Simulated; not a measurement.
## Single-point calculation, with input and output: Nb2SnC

- system: Nb2SnC (P6₃/mmc, 8 atoms in the cell)
- method: DFT, PBE, plane waves, PAW, no spin polarisation

The structure derives from a Materials Project entry. Figures and captions count atoms from 1; the log counts them from 0 in places.

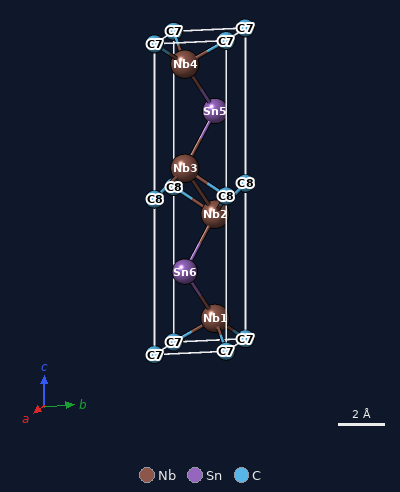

Fig. 1: The structure (ball-and-stick view of the cell of the calculation, seen slightly off an axis; atoms are numbered from 1 in the order of the input). Near neighbours in the crystal (not all of them lie inside the picture): Nb has 3 C at 2.21 Å, 3 Nb at 2.97 Å and 3 Sn at 3.00 Å; Sn has 6 Nb at 3.00 Å; C has 6 Nb at 2.21 Å.

## Input file
```yaml
crystal:
  lattice:
    - [3.2666002785, 0.0, 0.0]
    - [-1.6333001393, 2.8289588252, 0.0]
    - [0.0, 0.0, 13.8936299694]
  atoms:
    - { symbol: Nb, position: [0.3333333333, 0.6666666667, 0.0824453508] }
    - { symbol: Nb, position: [0.3333333333, 0.6666666667, 0.4175546492] }
    - { symbol: Nb, position: [0.6666666667, 0.3333333333, 0.5824453508] }
    - { symbol: Nb, position: [0.6666666667, 0.3333333333, 0.9175546492] }
    - { symbol: Sn, position: [0.3333333333, 0.6666666667, 0.75] }
    - { symbol: Sn, position: [0.6666666667, 0.3333333333, 0.25] }
    - { symbol: C, position: [0.0, 0.0, 0.0] }
    - { symbol: C, position: [0.0, 0.0, 0.5] }
basis:
  ecutwfc: 420
kpoints:
  mp_grid: { grid: [6, 6, 1] }
  band_path:
    path:
      - [[0.0, 0.0, 0.0], [0.5, 0.0, 0.0], [0.33333333, 0.33333333, 0.0], [0.0, 0.0, 0.0], [0.0, 0.0, 0.5], [0.5, 0.0, 0.5], [0.33333333, 0.33333333, 0.5], [0.0, 0.0, 0.5]]
      - [[0.5, 0.0, 0.5], [0.5, 0.0, 0.0]]
      - [[0.33333333, 0.33333333, 0.5], [0.33333333, 0.33333333, 0.0]]
    npoints: 14
hamiltonian:
  xc: pbe
scf:
  occupations: { method: fermi_dirac, width: 0.15 }
  n_extra_bands: 20
output:
  forces: true
  stress: true
  eigenvalues: true
  populations: true
  dos: { projected: true, de: 0.02, nscf_kmesh: { grid: [9, 9, 2] } }
  bader: true
  write_density: true
  write_potential: true
  elf: true
  volumetric_format: npy
```

Run on 1 thread of Arm Neoverse V1, 24 GiB of memory available, shared host.

Launched with:
```bash
dft run input.yaml --threads 1 --pin off --max-ram 2560MiB --backend cpu --events-out ev --progress --plain --runs-dir out
```

## What the program printed
```
scf.n_extra_bands = 20 over 44 filled bands (N_el = 88.0): the run solves 64 bands
Engine: dft, aarch64-unknown-linux-gnu
Pseudopotentials: kind: paw
Pseudopotential: Nb, paw, valence charge 13, recommended cutoff 420 eV (normal), Nb.paw
Pseudopotential: Sn, paw, valence charge 14, recommended cutoff 420 eV (normal), Sn.paw
Pseudopotential: C, paw, valence charge 4, recommended cutoff 420 eV (normal), C.paw
Functional definition: PBE
  parameter kappa = 0.804
  parameter beta = 0.06672455060314922
  exchange = pbe_x(kappa = kappa, mu = beta*pi^2/3)
  correlation = pbe_c(beta = beta)
Crystal: 8 atoms, lattice volume = 128.392 Å³
Basis set: ecut = 420 eV, 2555 PW (Γ), exchange–correlation on 48×48×192 points (8 copies of the dense FFT grid, shifted against one another)
Bands: 64, of which v1, the nominal top of the filled ones, is band 44 counted from 1 (43 counted from 0)
Symmetry: 24 space group operations
Space group: P63/mmc (ITA 194), of the structure as read, at distance tolerance 5.0e-5 Å
k-points: 7 of 36
Non-local potential: Nb, projectors of the file, l = 0: 3, l = 1: 2, l = 2: 2, l = 3: 1
Non-local potential: Sn, projectors of the file, l = 0: 2, l = 1: 2, l = 2: 2, l = 3: 2
Non-local potential: C, projectors of the file, l = 0: 2, l = 1: 2, l = 2: 1
PAW form: soft (Blöchl's): semilocal exchange-correlation on the pseudo side does not see the compensation charge
PAW one-centre angular grid: Nb, 590 points (default); XC on 64 Gauss nodes
PAW one-centre angular grid: Sn, 590 points (default); XC on 64 Gauss nodes
PAW one-centre angular grid: C, 110 points (default); XC on 64 Gauss nodes
Initial density: superposition of atomic densities (neutral atoms: chi_scale 0, normalization atom), corrected by the library's trained network
Initial wavefunctions: pseudopotential atomic-orbital guess
Functional: x = pbe(κ = 0.804, μ = 0.2195149727645171), c = pbe(β = 0.06672455060314922)
SCF iter   1: F=—  HF=-30763.187187 eV  |F-HF|=—  |Δ(HF+E_count)|=         —  Δρ=3.31e-3  dr2=6.26e-3  ethr=1.77e-3  ⟨swp⟩=5.6  Hψ=1864  notcnv=0  defer=7
preconditioner: auto → Kerker (q_TF=auto, 2.562 Å⁻¹)  [metal: Δε(μ)=0.094 eV  Ē_g=14.276 eV  σ=0.150 eV  W_gap=0.15  n_scr=40 (ndim 8)  ℏωp=24.5 eV  f_vac=0.000  D(μ)=3.84/eV (n_scr^D=28)]
SCF iter   2: F=—  HF=-30763.187262 eV  |F-HF|=—  |Δ(HF+E_count)|=   7.52e-5  Δρ=1.94e-3  dr2=2.34e-3  ethr=7.11e-6  ⟨swp⟩=2.1  Hψ=610  notcnv=0  defer=7
SCF iter   3: F=—  HF=-30763.187511 eV  |F-HF|=—  |Δ(HF+E_count)|=   2.49e-4  Δρ=2.78e-4  dr2=1.17e-4  ethr=2.66e-6  ⟨swp⟩=2.7  Hψ=661  notcnv=0  defer=7
SCF iter   4: F=—  HF=-30763.187496 eV  |F-HF|=—  |Δ(HF+E_count)|=   1.44e-5  Δρ=6.96e-5  dr2=1.03e-5  ethr=1.33e-7  ⟨swp⟩=2.4  Hψ=617  notcnv=0  defer=7
SCF iter   5: F=—  HF=-30763.187529 eV  |F-HF|=—  |Δ(HF+E_count)|=   3.20e-5  Δρ=1.74e-5  dr2=7.17e-7  ethr=1.17e-8  ⟨swp⟩=2.0  Hψ=525  notcnv=0  defer=7
SCF iter   6: F=-30763.187528 eV  HF=-30763.187528 eV  |F-HF|=3.92e-8  |Δ(HF+E_count)|=   1.16e-7  Δρ=5.84e-6  dr2=6.77e-8  ethr=1.14e-10  ⟨swp⟩=13.3  Hψ=2852  notcnv=0
SCF 1 converged in 6 iterations: F = -30763.187528 eV  dr2 = 6.77e-8
  greatest PAW one-centre occupation: 0.998 electrons in one spin orbital (limit 2), on the Nb atom at site 2 (counted from 0), in its partial waves of l = 0
NSCF: frozen V_eff on 129 k-points
NSCF: frozen V_eff on 24 k-points
SCF converged after 6 iterations
Free energy (F): -30763.187528 eV
Harris-Foulkes:  -30763.187528 eV  (|F-HF|=3.92e-8)
Internal energy: -30762.891458 eV  (E = F + TS)
E sigma→0 (E₀):  -30763.039493 eV
Entropy (-TS):   -0.296070 eV (-37.009 meV/atom)
Fermi energy:    16.508303 eV
--- Per-component energies (eV) ---
  E_band       = -337.601621
  E_kinetic    = 2131.878036
  E_local      = -4437.824320  (includes V_loc(G=0)·N_el)
  E_nonlocal   = 465.265265
  E_hartree    = 1913.530760
  E_xc         = -1566.090679
  E_vxc        = -1167.336243  (∫ρ·V_xc dr)
  E_paw        = -20766.251003  (= ΣΔE_a)
  E_vpaw       = -1156.644977  (= ΣTr[D̂ρ^β])
  E_aug_tail   = 0.000038  (compensation charges beyond the density's cutoff)
  E_ewald      = -8503.399554
  E_smearing   = -0.296070  (= −TS)
  E_closure    = 0.000000  (closes the sum)
  Σ components = -30763.187528   (vs F -30763.187528, Δ=0.00e0)
--- Forces (eV/Å), atoms counted from 1 ---
  atom   1  Nb    -0.00000000    -0.00000000    -0.00029177
  atom   2  Nb    -0.00000000    -0.00000000     0.00029177
  atom   3  Nb     0.00000000     0.00000000    -0.00029177
  atom   4  Nb     0.00000000     0.00000000     0.00029177
  atom   5  Sn     0.00000000    -0.00000000     0.00000000
  atom   6  Sn     0.00000000     0.00000000    -0.00000000
  atom   7  C     -0.00000000     0.00000000     0.00000000
  atom   8  C     -0.00000000    -0.00000000    -0.00000000
  max |Σ_I F_I| component: 2.31e-17 eV/Å
--- Stress (GPa, compression-positive) ---
        0.005718       0.000000      -0.000000
        0.000000       0.005718       0.000000
       -0.000000       0.000000       0.002145
  P = ⅓ Tr σ = 0.0045 GPa (0.045 kbar)
--- Band table (eV; the first three rows and the last of 7) ---
  k-point 0: bands = ["-38.7977", "-38.7975", "-38.6872", "-38.6871", "-15.2518", "-15.2451", "-14.6855", "-14.6855", "-14.6854", "-14.6854", "-14.6279", "-14.6202", "-14.5815", "-14.5815", "-14.5814", "-14.5814", "-5.0966", "-5.0966", "-5.0966", "-5.0966", "-5.0068", "-5.0064", "-4.9163", "-4.9163", "-4.9163", "-4.9163", "4.4517", "4.7652", "5.9314", "6.5276", "9.9291", "10.6069", "12.1352", "12.1352", "12.1637", "12.1637", "12.8018", "13.5017", "15.6995", "15.6995", "15.7158", "15.7158", "15.9143", "16.1308", "17.0592", "17.0592", "17.2974", "17.2974", "18.4811", "18.4811", "18.5219", "18.5219", "19.4587", "19.5577", "19.8909", "21.4142", "21.4142", "22.1313", "22.1340", "22.4402", "22.4402", "24.2789", "24.2789", "25.2979"]
  k-point 1: bands = ["-38.7797", "-38.7795", "-38.6821", "-38.6820", "-15.2224", "-15.2179", "-14.8451", "-14.8427", "-14.7308", "-14.7306", "-14.6715", "-14.6700", "-14.6006", "-14.5968", "-14.5892", "-14.5890", "-5.1083", "-5.1081", "-5.0490", "-5.0489", "-4.9737", "-4.9735", "-4.9417", "-4.9410", "-4.9223", "-4.9222", "4.8440", "5.0308", "6.4329", "6.7649", "10.5226", "11.1383", "11.3138", "11.8653", "12.2981", "12.3193", "13.3658", "13.7854", "14.8807", "14.9651", "15.6286", "15.9492", "15.9851", "16.0874", "16.1664", "16.8983", "17.0108", "17.3364", "18.5815", "18.6045", "18.7755", "18.8121", "19.9082", "20.2960", "20.8731", "20.9166", "21.1551", "21.4313", "21.9874", "22.5608", "22.9032", "22.9912", "23.2840", "23.6481"]
  k-point 2: bands = ["-38.7396", "-38.7396", "-38.6757", "-38.6757", "-15.2040", "-15.2029", "-15.0877", "-15.0854", "-14.8104", "-14.8098", "-14.7906", "-14.7871", "-14.6304", "-14.6290", "-14.6147", "-14.6142", "-5.1400", "-5.1398", "-4.9911", "-4.9897", "-4.9521", "-4.9520", "-4.9343", "-4.9341", "-4.9013", "-4.9011", "5.3779", "5.4031", "7.7963", "7.9876", "10.6680", "11.3570", "12.2864", "12.3355", "12.4256", "12.4606", "13.2964", "13.6642", "13.8570", "13.8990", "14.0775", "14.1746", "16.5857", "16.8743", "17.0484", "17.1549", "17.9258", "18.1364", "18.2461", "18.3275", "18.3856", "18.8980", "19.0977", "19.2331", "20.5390", "20.6832", "21.0852", "21.3258", "22.1496", "22.1959", "22.8236", "22.9920", "23.5414", "23.9413"]
  k-point 6: bands = ["-38.6902", "-38.6902", "-38.6902", "-38.6902", "-15.1148", "-15.1139", "-15.1058", "-15.1058", "-15.1043", "-15.1043", "-14.8215", "-14.8204", "-14.6758", "-14.6758", "-14.6744", "-14.6744", "-5.0115", "-5.0115", "-5.0059", "-5.0059", "-4.9887", "-4.9879", "-4.9817", "-4.9817", "-4.8774", "-4.8774", "5.6121", "5.6149", "10.3016", "10.3016", "11.6602", "11.6602", "11.6750", "11.6750", "12.4280", "12.6743", "12.7724", "13.5194", "13.5793", "13.5793", "13.8036", "13.8036", "14.8160", "16.3815", "16.3815", "16.4879", "17.3093", "17.3093", "17.4038", "18.7107", "18.7107", "19.0274", "19.0274", "19.4526", "20.9322", "20.9322", "20.9801", "21.5385", "21.7842", "21.7842", "22.1789", "22.2727", "24.0500", "24.0500"]
--- Löwdin populations: 8 sites ---
  site symbol       q [e]
     0     Nb     12.6298
     1     Nb     12.6298
     2     Nb     12.6298
     3     Nb     12.6298
     4     Sn     14.0525
     5     Sn     14.0525
     6      C      4.5480
     7      C      4.5480
  spilling = 0.003177 (of n_electrons = 88.000000)
--- Bader charges: 8 sites ---
  site symbol  charge [e]  shift [e]
     0     Nb      1.1886     0.0008
     1     Nb      1.1886     0.0008
     2     Nb      1.1886     0.0008
     3     Nb      1.1886     0.0008
     4     Sn     -0.5731     0.0000
     5     Sn     -0.5731     0.0000
     6      C     -1.8040     0.0016
     7      C     -1.8040     0.0016
  estimated error of the sums over rays = 5.7e-4 e
```

## Key numbers

```tsv
quantity	value
outcome	converged
space group (tolerance 0.01 Å)	P6₃/mmc (194)
electrons treated	88
free energy	−30763.1875 eV
Fermi energy	16.508 eV
gap on the k-point mesh	none (metallic)
pressure	0.00 GPa
largest force (length of the vector)	under 0.001 eV/Å
wall time	83 s
peak memory	0.71 GiB
```

These settings are looser than, or depart from, a standard set-up, so the numbers are not reference values for this system. Results for this metal are sensitive to the k-point mesh.
